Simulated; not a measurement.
# Thermal expansion of CaF₂

Fluorite (CaF₂), cubic, space group Fm3̄m (No. 225), a = 5.440 Å. Computed with r²SCAN phonons from the program in the quasi-harmonic approximation.

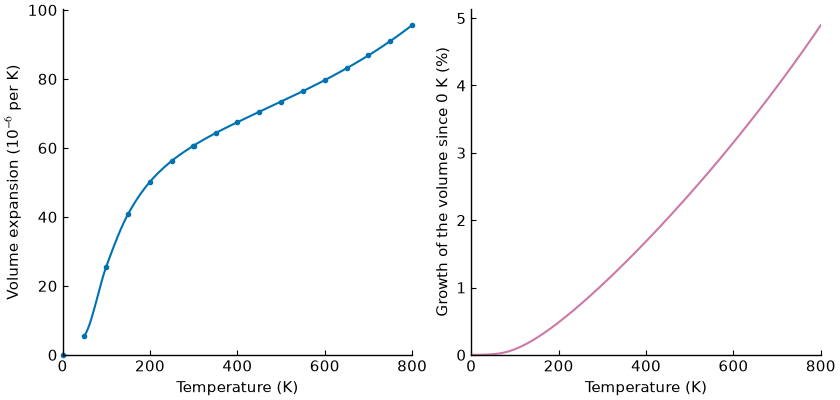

At 300 K the volume grows by 60.7 × 10⁻⁶ per kelvin, which is 20.2 × 10⁻⁶ for a length. From 0 to 800 K the volume grows by 4.90 % in all. The quasi-harmonic approximation behind this lets the phonons depend on the volume and on nothing else, which fails near melting.

Measured cost: 6.9 min on 1 × NVIDIA GB200 (shared by up to 2 runs) with 18 threads of Arm Neoverse V2, shared host (DFPT phonons and thermal expansion, r2SCAN, CaF2, 3 atoms, k-mesh 8×8×8, cutoff 580 eV, q-mesh 4×4×4).
